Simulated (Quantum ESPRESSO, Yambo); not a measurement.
# SnS (Pnma): a self-consistent loop beyond G0W0, cycle by cycle, part 2 of 2

Wanted: G0W0 and self-consistent gaps of SnS (Pnma).

Quantum ESPRESSO 7.5 and Yambo 5.3.0; PBE and many-body steps on it, plane waves. Known limits of the many-body steps: not at the basis limit; no spin-orbit coupling; coarse k mesh.

So far. Step 4 (G0W0): The gap on the mesh goes from 1.03 eV to 1.25 eV, a correction of +0.22 eV. Step 5 (evGW0, cycle 1): Against G0W0 in Yambo (1×4×4 mesh, 188 bands, screening to 88.4 eV, Godby-Needs plasmon pole), the gap moves by +0.039 eV.

## (6) evGW0, cycle 2

Level of this step: evGW0 on PBE, plane waves, norm-conserving pseudopotentials (Yambo).

The corrected levels of the last cycle go back in.

Input file gw4.in:

```
HF_and_locXC
gw0
dyson
ppa
em1d
rim_cut
RandQpts= 1000000
RandGvec= 1 RL
EXXRLvcs= 84 Ry
VXCRLvcs= 336 Ry
Chimod= "HARTREE"
% BndsRnXp
 1 | 188 |
%
NGsBlkXp= 6.5 Ry
% LongDrXp
 1 | 1 | 1 |
%
% GbndRnge
 1 | 188 |
%
DysSolver= "n"
ExtendOut
PPAPntXp= 27.21138 eV
% QPkrange
 1 | 10 | 52 | 61 |
%
GfnQPdb= "E < ./gw3_fix/ndb.QP"
```

On the command line:

```bash
$ OMP_NUM_THREADS=2 mpirun -n 4 yambo -F gw4.in -J gw4,gw1_W -C gw4 > gw4.log
```

What it wrote:

```text
 Yambo, version 5.3.0

 [02] CORE Variables Setup
 =========================

  [... cell, symmetries and grids as in the set-up ...]

  [02.05] Energies & Occupations
  ==============================

  [X] === General ===
  [X] Electronic Temperature                        :  0.000000  0.000000 [eV K]
  [X] Bosonic    Temperature                        :  0.000000  0.000000 [eV K]
  [X] Finite Temperature mode                       : no
  [X] El. density                                   :  0.57872E+24 [cm-3]
[...]
Sx RL components                                 :  16895

   QP @ state[ 1 ] K range                          :   1  10
   QP @ state[ 1 ] b range                          :   52   61
   GF energies kind                                 : Perdew, Burke & Ernzerhof(X)+Perdew, Burke & Ernzerhof(C)+ E < ./gw2/ndb.QP + @E Fit+ E < ./gw3_fix/
   GF WF`s kind                                     : Perdew, Burke & Ernzerhof(X)+Perdew, Burke & Ernzerhof(C)
   Xs energies kind                                 : Perdew, Burke & Ernzerhof(X)+Perdew, Burke & Ernzerhof(C)
   Xs WF`s kind                                     : Perdew, Burke & Ernzerhof(X)+Perdew, Burke & Ernzerhof(C)

 [13] Game Over & Game summary
```

This step gave:

```
quasiparticle gap on the mesh                         : 1.291 eV
gap of the density functional on the mesh             : 1.029 eV
k of the valence top                                  : 0, 0, -0.5
k of the conduction bottom                            : 0, 0, 0
least direct quasiparticle gap on the computed points : 1.672 eV
```

Against the cycle before, the gap moves by +0.006 eV.

The program's own table gives 1.340 eV, which is too large where the input levels are shifted: this version takes Σc at the unshifted level E₀, yet steps from the shifted one. The value above is the Newton step from E₀, E₀ + Z(Σc + Σx − Vxc), rebuilt from the printed columns.

## (7) evGW, cycle 1

This step: evGW on PBE, plane waves, norm-conserving pseudopotentials.

gw5.in, as its differences from gw4.in of step 6:

```diff
@@ -27,2 +27,3 @@
 %
-GfnQPdb= "E < ./gw3_fix/ndb.QP"
+GfnQPdb= "E < ./gw2/ndb.QP"
+XfnQPdb= "E < ./gw2/ndb.QP"
```

On the command line:

```bash
$ OMP_NUM_THREADS=2 mpirun -n 4 yambo -F gw5.in -J gw5 -C gw5 > gw5.log
```

What it wrote:

```text
 Yambo, version 5.3.0

 [02] CORE Variables Setup
 =========================

  [... cell, symmetries and grids as in the set-up ...]

  [02.05] Energies & Occupations
  ==============================

  [X] === General ===
  [X] Electronic Temperature                        :  0.000000  0.000000 [eV K]
  [X] Bosonic    Temperature                        :  0.000000  0.000000 [eV K]
  [X] Finite Temperature mode                       : no
  [X] El. density                                   :  0.57872E+24 [cm-3]
[...]
Sx RL components                                 :  16895

   QP @ state[ 1 ] K range                          :   1  10
   QP @ state[ 1 ] b range                          :   52   61
   GF energies kind                                 : Perdew, Burke & Ernzerhof(X)+Perdew, Burke & Ernzerhof(C)+ E < ./gw2/ndb.QP + @E Fit
   GF WF`s kind                                     : Perdew, Burke & Ernzerhof(X)+Perdew, Burke & Ernzerhof(C)
   Xs energies kind                                 : Perdew, Burke & Ernzerhof(X)+Perdew, Burke & Ernzerhof(C)
   Xs WF`s kind                                     : Perdew, Burke & Ernzerhof(X)+Perdew, Burke & Ernzerhof(C)

 [15] Game Over & Game summary
```

This step gave:

```
quasiparticle gap on the mesh                         : 1.338 eV
gap of the density functional on the mesh             : 1.029 eV
k of the valence top                                  : 0, 0, -0.5
k of the conduction bottom                            : 0, 0, 0
least direct quasiparticle gap on the computed points : 1.722 eV
```

Against G0W0 in Yambo (1×4×4 mesh, 188 bands, screening to 88.4 eV, Godby-Needs plasmon pole), the gap moves by +0.092 eV.

The program's own table gives 1.378 eV, which is too large where the input levels are shifted: this version takes Σc at the unshifted level E₀, yet steps from the shifted one. The value above is the Newton step from E₀, E₀ + Z(Σc + Σx − Vxc), rebuilt from the printed columns.

## (8) evGW, cycle 2

gw6.in, as its differences from gw5.in of step 7:

```diff
@@ -27,3 +27,3 @@
 %
-GfnQPdb= "E < ./gw2/ndb.QP"
-XfnQPdb= "E < ./gw2/ndb.QP"
+GfnQPdb= "E < ./gw5_fix/ndb.QP"
+XfnQPdb= "E < ./gw5_fix/ndb.QP"
```

On the command line:

```bash
$ OMP_NUM_THREADS=2 mpirun -n 4 yambo -F gw6.in -J gw6 -C gw6 > gw6.log
```

What it wrote:

```text
 Yambo, version 5.3.0

 [02] CORE Variables Setup
 =========================

  [... cell, symmetries and grids as in the set-up ...]

  [02.05] Energies & Occupations
  ==============================

  [X] === General ===
  [X] Electronic Temperature                        :  0.000000  0.000000 [eV K]
  [X] Bosonic    Temperature                        :  0.000000  0.000000 [eV K]
  [X] Finite Temperature mode                       : no
  [X] El. density                                   :  0.57872E+24 [cm-3]
[...]
Sx RL components                                 :  16895

   QP @ state[ 1 ] K range                          :   1  10
   QP @ state[ 1 ] b range                          :   52   61
   GF energies kind                                 : Perdew, Burke & Ernzerhof(X)+Perdew, Burke & Ernzerhof(C)+ E < ./gw2/ndb.QP + @E Fit+ E < ./gw5_fix/
   GF WF`s kind                                     : Perdew, Burke & Ernzerhof(X)+Perdew, Burke & Ernzerhof(C)
   Xs energies kind                                 : Perdew, Burke & Ernzerhof(X)+Perdew, Burke & Ernzerhof(C)
   Xs WF`s kind                                     : Perdew, Burke & Ernzerhof(X)+Perdew, Burke & Ernzerhof(C)

 [15] Game Over & Game summary
```

Numbers from this step:

```yaml
quasiparticle_gap_on_the_mesh: 1.367 eV
gap_of_the_density_functional_on_the_mesh: 1.029 eV
k_of_the_valence_top: 0, 0, -0.5
k_of_the_conduction_bottom: 0, 0, 0
least_direct_quasiparticle_gap_on_the_computed_points: 1.754 eV
```

Against the cycle before, the gap moves by +0.029 eV.

The program's own table gives 1.422 eV, which is too large where the input levels are shifted: this version takes Σc at the unshifted level E₀, yet steps from the shifted one. The value above is the Newton step from E₀, E₀ + Z(Σc + Σx − Vxc), rebuilt from the printed columns.

## (9) evGW, cycle 3

gw7.in, as its differences from gw6.in of step 8:

```diff
@@ -27,3 +27,3 @@
 %
-GfnQPdb= "E < ./gw5_fix/ndb.QP"
-XfnQPdb= "E < ./gw5_fix/ndb.QP"
+GfnQPdb= "E < ./gw6_fix/ndb.QP"
+XfnQPdb= "E < ./gw6_fix/ndb.QP"
```

On the command line:

```bash
$ OMP_NUM_THREADS=2 mpirun -n 4 yambo -F gw7.in -J gw7 -C gw7 > gw7.log
```

What it wrote:

```text
 Yambo, version 5.3.0

 [02] CORE Variables Setup
 =========================

  [... cell, symmetries and grids as in the set-up ...]

  [02.05] Energies & Occupations
  ==============================

  [X] === General ===
  [X] Electronic Temperature                        :  0.000000  0.000000 [eV K]
  [X] Bosonic    Temperature                        :  0.000000  0.000000 [eV K]
  [X] Finite Temperature mode                       : no
  [X] El. density                                   :  0.57872E+24 [cm-3]
[...]
Sx RL components                                 :  16895

   QP @ state[ 1 ] K range                          :   1  10
   QP @ state[ 1 ] b range                          :   52   61
   GF energies kind                                 : Perdew, Burke & Ernzerhof(X)+Perdew, Burke & Ernzerhof(C)+ E < ./gw2/ndb.QP + @E Fit+ E < ./gw5_fix/
   GF WF`s kind                                     : Perdew, Burke & Ernzerhof(X)+Perdew, Burke & Ernzerhof(C)
   Xs energies kind                                 : Perdew, Burke & Ernzerhof(X)+Perdew, Burke & Ernzerhof(C)
   Xs WF`s kind                                     : Perdew, Burke & Ernzerhof(X)+Perdew, Burke & Ernzerhof(C)

 [15] Game Over & Game summary
```

This step gave:

* quasiparticle gap on the mesh: 1.376 eV
* gap of the density functional on the mesh: 1.029 eV
* k of the valence top: 0, 0, -0.5
* k of the conduction bottom: 0, 0, 0
* least direct quasiparticle gap on the computed points: 1.763 eV

Against the cycle before, the gap moves by +0.009 eV.

The program's own table gives 1.436 eV, which is too large where the input levels are shifted: this version takes Σc at the unshifted level E₀, yet steps from the shifted one. The value above is the Newton step from E₀, E₀ + Z(Σc + Σx − Vxc), rebuilt from the printed columns.

## (10) Side by side

| run | mesh | bands | screening cutoff (eV) | DFT gap (eV) | gap on the mesh (eV) | direct (eV) |
| --- | --- | --- | --- | --- | --- | --- |
| G0W0 | 1×4×4 | 188 | 88.4 | 1.029 | 1.246 | 1.625 |
| evGW0, cycle 1 | 1×4×4 | 188 | 88.4 | 1.029 | 1.285 | 1.665 |
| evGW0, cycle 2 | 1×4×4 | 188 | 88.4 | 1.029 | 1.291 | 1.672 |
| evGW, cycle 1 | 1×4×4 | 188 | 88.4 | 1.029 | 1.338 | 1.722 |
| evGW, cycle 2 | 1×4×4 | 188 | 88.4 | 1.029 | 1.367 | 1.754 |
| evGW, cycle 3 | 1×4×4 | 188 | 88.4 | 1.029 | 1.376 | 1.763 |

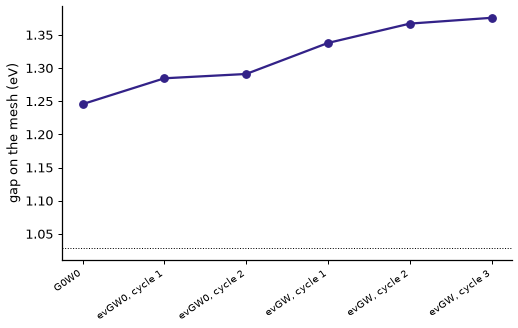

The gap through the cycles; the dotted line is the starting gap.

## (11) Results

```yaml
g0w0: 1.246 eV
evgw0_cycle_1: 1.285 eV
evgw0_cycle_2: 1.291 eV
evgw_cycle_1: 1.338 eV
evgw_cycle_2: 1.367 eV
evgw_cycle_3: 1.376 eV
known_limits: not at the basis limit; no spin-orbit coupling; coarse k mesh
```

evGW0 ends at 1.29 eV, +0.05 eV from G0W0, after 2 cycles; the last moved the gap by 0.006 eV. evGW ends at 1.38 eV, +0.13 eV from G0W0, after 3 cycles; the last moved the gap by 0.009 eV. Against experiment, by evGW, cycle 3: the gap of 1.38 eV lies +0.22 eV from the measured 1.16 eV (indirect, 20 K, 2024); the direct gap of 1.76 eV lies +0.47 eV from the measured 1.29 eV (direct, on SiO2 glass, 2021); the gap of 1.38 eV lies +0.31 eV from the measured 1.07 eV (kind not stated, quoted 2023); the gap of 1.38 eV lies +0.29 eV from the measured 1.09 eV (indirect, 300 K, 2024); the direct gap of 1.76 eV lies +0.28 eV from the measured 1.48 eV (direct, 300 K, 2018). An exciton line or allowed optical edge lies below the quasiparticle gap by the binding energy; a forbidden edge can push the onset above it. These are gaps on the mesh, at modest bands and cutoff. The calculation has static nuclei and no excitons; a measured gap holds zero-point and thermal motion, which mostly lowers it. Bands and cutoff are finite, so the gap is not at the basis limit. The miss can reach some tenths of an eV and take either sign; the mesh is an error of its own. A denser mesh or path gives a starting gap of 0.77 eV: the GW mesh misses a band edge, so its gaps are not the fundamental one. The 1×4×4 mesh is coarse for this cell, which bears on the long-range parts of exchange and screening. The many-body steps are scalar-relativistic: spin-orbit coupling is not in them.

[Paths, hosts, dates, memory and timing lines, banners, echoed tables and standing remarks are left out of the program output.]

[Logs are printed without paths, hosts, clocks, repeated set-up lines and the standing remarks that a program may print on its own settings, such as how far it seeks lower states.]

[Runs of the session that timed out or met a known fault of the program may be left out.]

[Hosts, paths, dates, database ids (printed as entryN), source tags and the programs' standing remarks are cut or masked in the printed files.]
